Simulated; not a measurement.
Single-point calculation, with input and output: CrClO (part 1 of 2)

- system: CrClO (12 atoms in the cell)
- method: DFT, PBE, dispersion d3bj, plane waves, PAW, Ueff = 3.7 eV on Cr d, spin-polarised

The structure derives from a Materials Project entry.

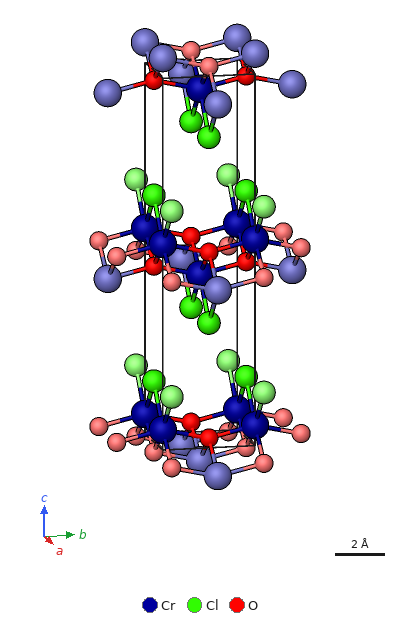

The structure (ball-and-stick view of the cell of the calculation, seen slightly off an axis; neighbours outside the cell are drawn fainter).

The input:
```yaml
crystal:
  lattice:
    - [3.2196550979, 0.0, 0.0]
    - [0.0, 3.8769316348, 0.0]
    - [0.0, 0.0, 15.5510171669]
  atoms:
    - { symbol: Cr, position: [0.0, 0.0, 0.0546848623], spin: 3.0 }
    - { symbol: Cr, position: [0.5, 0.5, 0.4453151377], spin: 3.0 }
    - { symbol: Cl, position: [0.0, 0.5, 0.3358344403] }
    - { symbol: Cl, position: [0.5, 0.0, 0.1641655597] }
    - { symbol: O, position: [0.5, 0.0, 0.4734475575] }
    - { symbol: O, position: [0.0, 0.5, 0.0265524425] }
    - { symbol: Cr, position: [0.0, 0.0, 0.5546848623], spin: -3.0 }
    - { symbol: Cr, position: [0.5, 0.5, 0.9453151377], spin: -3.0 }
    - { symbol: Cl, position: [0.0, 0.5, 0.8358344403] }
    - { symbol: Cl, position: [0.5, 0.0, 0.6641655597] }
    - { symbol: O, position: [0.5, 0.0, 0.9734475575] }
    - { symbol: O, position: [0.0, 0.5, 0.5265524425] }
basis:
  ecutwfc: 300
  ecutrho_ratio: 4
kpoints:
  mp_grid: { grid: [4, 4, 1] }
hamiltonian:
  xc: pbe
  hubbard: { sites: [{ species: Cr, l: d, u_eff: 3.7 }] }
  dispersion: d3bj
scf:
  occupations: { method: gaussian, width: 0.05 }
output:
  forces: true
  stress: true
  eigenvalues: true
  populations: true
  hubbard: { sites: [{ species: Cr, l: d }] }
magnetization:
  spin_polarized: true
```

Hardware: 2 threads of AMD EPYC (Zen 3), 24 GiB of memory available, shared host.

Run as:
```bash
dft run input.yaml --threads 2 --pin off --max-ram 5120MiB --backend cpu --events-out ev --progress --plain --runs-dir out
```

Output:
```
Warning: basis.ecutwfc = 300 eV is below the records' recommended 420 eV, and the density's cutoff is lower with it unless basis.ecutrho_ratio is high enough to keep the records' density cutoff: compare with a run at a higher cutoff
Warning: basis.ecutrho_ratio = 4 (ecutrho = 1200 eV) is below the records' recommended 1680 eV
Cr: projections on atomic orbitals take those of the free atom [Ne] 3s2 3p6 3d5 4s1, of charge +0.00 (hamiltonian.pseudopotentials.projection_atoms); the dataset's partial waves leave at most 7.0e-7 of an orbital's norm unspanned inside its sphere
Cl: projections on atomic orbitals take those of the free atom [Ne] 3s2 3p5, of charge +0.00 (hamiltonian.pseudopotentials.projection_atoms); the dataset's partial waves leave at most 2.1e-7 of an orbital's norm unspanned inside its sphere
O: projections on atomic orbitals take those of the free atom [He] 2s2 2p4, of charge +0.00 (hamiltonian.pseudopotentials.projection_atoms); the dataset's partial waves leave at most 1.9e-8 of an orbital's norm unspanned inside its sphere
Engine: dft, x86_64-unknown-linux-gnu
Pseudopotentials: kind: paw
Pseudopotential: Cr, paw, valence charge 14, recommended cutoff 420 eV (normal), Cr.paw
Pseudopotential: Cl, paw, valence charge 7, recommended cutoff 420 eV (normal), Cl.paw
Pseudopotential: O, paw, valence charge 6, recommended cutoff 420 eV (normal), O.paw
Functional definition: PBE
  parameter kappa = 0.804
  parameter beta = 0.06672455060314922
  exchange = pbe_x(kappa = kappa, mu = beta*pi^2/3)
  correlation = pbe_c(beta = beta)
Crystal: 12 atoms, lattice volume = 194.114 Å³
Basis set: ecut = 300 eV, 2309 PW (Γ), exchange–correlation on 40×48×180 points (8 copies of the dense FFT grid, shifted against one another)
Bands: 72, of which v1, the nominal top of the filled ones, is band 54 counted from 1 (53 counted from 0)
Symmetry: 8 space group operations
Space group: Pmmn (ITA 59), of the structure as read, at distance tolerance 5.8e-5 Å
Magnetic group: BNS 59.413 (UNI 511), of the structure as read, at distance tolerance 5.8e-5 Å
k-points: 9 of 16
Non-local potential: Cr, projectors of the file, l = 0: 3, l = 1: 2, l = 2: 3, l = 3: 1
Non-local potential: Cl, projectors of the file, l = 0: 2, l = 1: 2, l = 2: 2
Non-local potential: O, projectors of the file, l = 0: 2, l = 1: 2, l = 2: 1
PAW form: soft (Blöchl's): semilocal exchange-correlation on the pseudo side does not see the compensation charge
PAW one-centre angular grid: Cr, 590 points (default); XC on 64 Gauss nodes
PAW one-centre angular grid: Cl, 110 points (default); XC on 64 Gauss nodes
PAW one-centre angular grid: O, 110 points (default); XC on 64 Gauss nodes
Initial density: superposition of atomic densities (chi_scale 0.1, normalization cell, long waves kept (reshape's long-wave potential 0.67 eV rms))
Starting moments: Σ|m| = 12 μB on 4 of 12 sites
Starting magnetic order: antiferromagnet; a translation exchanges its spin sublattices: spin-degenerate at every k-point
Initial wavefunctions: pseudopotential atomic-orbital guess
Functional: x = pbe(κ = 0.804, μ = 0.2195149727645171), c = pbe(β = 0.06672455060314922)
SCF iter   1: F=—  HF=-20100.772389 eV  |F-HF|=—  |Δ(HF+E_count)|=         —  Δρ=6.38e-2 (↑6.38e-2 ↓6.38e-2)  dr2=8.31e1  dr2_m=1.77e0  M=0.000 μB ∫|m|=16.235 μB  β_m=1.00  ethr=3.10e-3  ⟨swp⟩=6.0  Hψ=2377  notcnv=0  defer=16
preconditioner: auto → Resta (q_TF=auto, 2.474 Å⁻¹)  ε∞=6.5  [insulator: Δε(μ)=0.103 eV  Ē_g=9.940 eV  σ=0.050 eV  W_gap=0.84  n_scr=44 (ndim 8)  ℏωp=23.2 eV  f_vac=0.084  D(μ)=1.57/eV (n_scr^D=4)  ε∞_Penn≈6.5]
spin=Collinear: Resta preconditioning applied to the charge; magnetization (m = ρ↑ − ρ↓) channel mixes plain (no charge-response kernel on spin).
SCF iter   2: F=—  HF=-20095.839791 eV  |F-HF|=—  |Δ(HF+E_count)|=    4.93e0  Δρ=3.09e-2 (↑3.09e-2 ↓3.09e-2)  dr2=5.31e0  dr2_m=7.00e-1  M=0.000 μB ∫|m|=14.406 μB  β_m=0.30  ethr=3.10e-3  ⟨swp⟩=3.0  Hψ=1292  notcnv=0  defer=110
SCF iter   3: F=—  HF=-20096.855289 eV  |F-HF|=—  |Δ(HF+E_count)|=    1.02e0  Δρ=2.10e-2 (↑2.10e-2 ↓2.10e-2)  dr2=2.15e0  dr2_m=3.53e-1  M=0.000 μB ∫|m|=14.256 μB  β_m=1.00  ethr=3.10e-3  ⟨swp⟩=2.1  Hψ=868  notcnv=0  defer=126
SCF iter   4: F=—  HF=-20097.592616 eV  |F-HF|=—  |Δ(HF+E_count)|=   7.37e-1  Δρ=7.32e-3 (↑7.32e-3 ↓7.32e-3)  dr2=3.54e-1  dr2_m=7.25e-3  M=0.000 μB ∫|m|=14.104 μB  β_m=1.00  ethr=1.99e-3  ⟨swp⟩=2.1  Hψ=822  notcnv=0  defer=126
SCF iter   5: F=—  HF=-20097.970109 eV  |F-HF|=—  |Δ(HF+E_count)|=   3.77e-1  Δρ=4.99e-3 (↑4.99e-3 ↓4.99e-3)  dr2=1.53e-1  dr2_m=1.22e-2  M=0.000 μB ∫|m|=13.801 μB  β_m=0.30  ethr=3.28e-4  ⟨swp⟩=2.0  Hψ=1017  notcnv=0  defer=126
SCF iter   6: F=—  HF=-20098.236675 eV  |F-HF|=—  |Δ(HF+E_count)|=   2.67e-1  Δρ=3.12e-3 (↑3.12e-3 ↓3.12e-3)  dr2=3.71e-2  dr2_m=9.75e-3  M=0.000 μB ∫|m|=13.692 μB  β_m=0.30  ethr=1.42e-4  ⟨swp⟩=2.0  Hψ=823  notcnv=0  defer=126
SCF iter   7: F=—  HF=-20098.397671 eV  |F-HF|=—  |Δ(HF+E_count)|=   1.61e-1  Δρ=2.72e-3 (↑2.72e-3 ↓2.72e-3)  dr2=2.18e-2  dr2_m=7.52e-3  M=0.000 μB ∫|m|=13.609 μB  β_m=0.30  ethr=3.43e-5  ⟨swp⟩=2.0  Hψ=987  notcnv=0  defer=126
SCF iter   8: F=—  HF=-20098.485390 eV  |F-HF|=—  |Δ(HF+E_count)|=   8.77e-2  Δρ=3.27e-3 (↑3.27e-3 ↓3.27e-3)  dr2=2.08e-2  dr2_m=1.44e-2  M=0.000 μB ∫|m|=13.468 μB  β_m=0.30  ethr=2.02e-5  ⟨swp⟩=2.4  Hψ=999  notcnv=0  defer=124
SCF iter   9: F=—  HF=-20098.539630 eV  |F-HF|=—  |Δ(HF+E_count)|=   5.42e-2  Δρ=2.31e-3 (↑2.31e-3 ↓2.31e-3)  dr2=5.88e-4  dr2_m=9.32e-3  M=0.000 μB ∫|m|=13.405 μB  β_m=0.30  ethr=1.93e-5  ⟨swp⟩=2.0  Hψ=830  notcnv=0  defer=124
SCF iter  10: F=—  HF=-20098.571660 eV  |F-HF|=—  |Δ(HF+E_count)|=   3.20e-2  Δρ=2.27e-3 (↑2.27e-3 ↓2.27e-3)  dr2=2.61e-3  dr2_m=8.70e-3  M=0.000 μB ∫|m|=13.330 μB  β_m=0.30  ethr=5.44e-7  ⟨swp⟩=2.0  Hψ=912  notcnv=0  defer=124
SCF iter  11: F=—  HF=-20098.591109 eV  |F-HF|=—  |Δ(HF+E_count)|=   1.94e-2  Δρ=1.98e-3 (↑1.98e-3 ↓1.98e-3)  dr2=1.09e-3  dr2_m=6.77e-3  M=0.000 μB ∫|m|=13.274 μB  β_m=0.30  ethr=5.44e-7  ⟨swp⟩=2.0  Hψ=920  notcnv=0  defer=124
SCF iter  12: F=—  HF=-20098.603247 eV  |F-HF|=—  |Δ(HF+E_count)|=   1.21e-2  Δρ=1.78e-3 (↑1.78e-3 ↓1.78e-3)  dr2=1.28e-3  dr2_m=5.42e-3  M=0.000 μB ∫|m|=13.224 μB  β_m=0.30  ethr=5.44e-7  ⟨swp⟩=2.1  Hψ=912  notcnv=0  defer=124
SCF iter  13: F=—  HF=-20098.610922 eV  |F-HF|=—  |Δ(HF+E_count)|=   7.67e-3  Δρ=1.40e-3 (↑1.40e-3 ↓1.40e-3)  dr2=1.70e-3  dr2_m=3.15e-3  M=0.000 μB ∫|m|=13.195 μB  β_m=0.30  ethr=5.44e-7  ⟨swp⟩=2.4  Hψ=1017  notcnv=0  defer=124
SCF iter  14: F=—  HF=-20098.615299 eV  |F-HF|=—  |Δ(HF+E_count)|=   4.38e-3  Δρ=1.32e-3 (↑1.32e-3 ↓1.32e-3)  dr2=2.93e-4  dr2_m=3.03e-3  M=0.000 μB ∫|m|=13.154 μB  β_m=0.30  ethr=5.44e-7  ⟨swp⟩=2.0  Hψ=992  notcnv=0  defer=124
Mixer restart at iter 14: flushing history
spin-set hold released at iteration 14 (site moments contracting): the magnetisation degrees of freedom join the quasi-Newton model from the next iteration; the mixer history was flushed
SCF iter  15: F=—  HF=-20098.618513 eV  |F-HF|=—  |Δ(HF+E_count)|=   3.21e-3  Δρ=1.13e-3 (↑1.13e-3 ↓1.13e-3)  dr2=2.50e-4  dr2_m=2.24e-3  M=0.000 μB ∫|m|=13.126 μB  β_m=0.47  ethr=2.71e-7  ⟨swp⟩=2.0  Hψ=852  notcnv=0  defer=124
SCF iter  16: F=—  HF=-20098.624223 eV  |F-HF|=—  |Δ(HF+E_count)|=   5.71e-3  Δρ=3.92e-4 (↑3.92e-4 ↓3.92e-4)  dr2=1.61e-5  dr2_m=2.68e-4  M=0.000 μB ∫|m|=13.032 μB  β_m=0.74  ethr=2.31e-7  ⟨swp⟩=2.9  Hψ=1133  notcnv=0  defer=124
SCF iter  17: F=—  HF=-20098.624700 eV  |F-HF|=—  |Δ(HF+E_count)|=   4.77e-4  Δρ=7.57e-5 (↑7.57e-5 ↓7.57e-5)  dr2=1.35e-5  dr2_m=7.64e-6  M=0.000 μB ∫|m|=12.994 μB  β_m=0.74  ethr=1.49e-8  ⟨swp⟩=3.0  Hψ=1247  notcnv=0  defer=124
SCF iter  18: F=—  HF=-20098.624704 eV  |F-HF|=—  |Δ(HF+E_count)|=   4.10e-6  Δρ=4.34e-5 (↑4.34e-5 ↓4.34e-5)  dr2=1.25e-5  dr2_m=4.97e-7  M=0.000 μB ∫|m|=12.990 μB  β_m=0.64  ethr=1.25e-8  ⟨swp⟩=2.0  Hψ=1029  notcnv=0  defer=124
SCF iter  19: F=—  HF=-20098.624703 eV  |F-HF|=—  |Δ(HF+E_count)|=   1.32e-6  Δρ=1.20e-5 (↑1.20e-5 ↓1.20e-5)  dr2=6.20e-7  dr2_m=9.73e-8  M=0.000 μB ∫|m|=12.991 μB  β_m=0.65  ethr=1.15e-8  ⟨swp⟩=2.0  Hψ=783  notcnv=0  defer=124
SCF iter  20: F=-20098.624703 eV  HF=-20098.624703 eV  |F-HF|=2.50e-8  |Δ(HF+E_count)|=  8.55e-10  Δρ=4.45e-6 (↑4.45e-6 ↓4.45e-6)  dr2=4.95e-8  dr2_m=2.70e-8  M=0.000 μB ∫|m|=12.991 μB  ethr=9.26e-11  ⟨swp⟩=11.6  Hψ=3296  notcnv=0
SCF 1 converged in 20 iterations: F = -20098.624703 eV  dr2 = 4.95e-8
  greatest PAW one-centre occupation: 1.000 electrons in one spin orbital (limit 2), on the Cr atom at site 7 (counted from 0), in its partial waves of l = 0
```

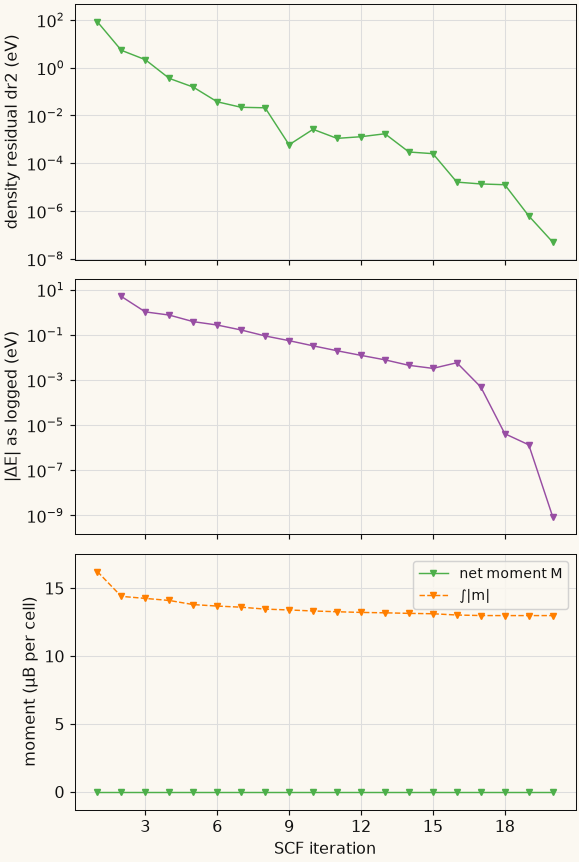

Convergence of the self-consistent field: density residual dr2, size of the energy change and magnetic moment against the SCF iteration. The residual comes down, with one marked jump up, by a factor of about 4, at step 10. The net moment stays at 0.0 μB per cell.

```
WARN: an SCF from ferromagnetic starting moments (-3.00, -3.00, 0.00, 0.00, 0.00, 0.00, -3.00, -3.00, 0.00, 0.00, 0.00, 0.00 Bohr magnetons, atom by atom) was not made, by what the run has read of turns of its moments that order reads lower: the deck asks for what bars it, or types moments that do (magnetization.spin_polarized, in the input reference, names some of the keys), or the run goes by scf.lower_state_search: light, the default, which as a rule tries one only behind a close that has lost an order of both signs, or on which an open d or half-filled 4f shell of a PAW file has lost a moment that was set nearer to Hund's than to what is left; or, under a Hubbard U, one that names an f shell that the input leaves bare beside given moments, or a larger moment for a shell of low spin that is given one. standard, with a start from the atoms, tries one behind each close (in a relaxation, ahead of its steps or at their end). To set out from that order, type those moments (crystal.atoms[].spin; where shells were raised to Hund's moment, beside crystal.symmetry.detect: false) under scf.lower_state_search: light. The bands of the close that named these starting moments, or of the one ahead of a search that led to it (under cold or Methfessel-Paxton smearing those of the Gaussian ahead of it) read a cost of -84.91 meV for the turn to them, carried on from a small turn (-84.91 by the pairs of d shells alone)
SCF converged after 20 iterations
Magnetization: 0.0000 μB (54.0000 up, 54.0000 down)
Absolute magnetization: 13.0043 μB (∫|ρ↑−ρ↓|, with the PAW one-centre terms)
Spin contamination: 6.1480 ħ² per cell (⟨S²⟩ above its minimum at these occupations)
Per-site moments (μB) at R_I (Å): [(2.4924399510460966, 0.8197284495149189), (2.492439951046097, 0.8197284495149189), (-0.03909443478716045, 0.9665337370728827), (-0.03909443478716123, 0.9665337370728827), (0.01975137304828818, 0.8197284495149189), (0.019751373048288192, 0.8197284495149189), (-2.492439951046097, 0.8197284495149189), (-2.492439951046097, 0.8197284495149189), (0.03909443478716084, 0.9665337370728831), (0.03909443478716132, 0.9665337370728831), (-0.019751373048288143, 0.8197284495149189), (-0.019751373048288473, 0.8197284495149189)]
```

Run time: the run behind this (12 atoms in its input) needed 7.8 s (wall time) on 2 threads of AMD EPYC 7B13 (Zen 3). The machine was shared, and the program was a development build.
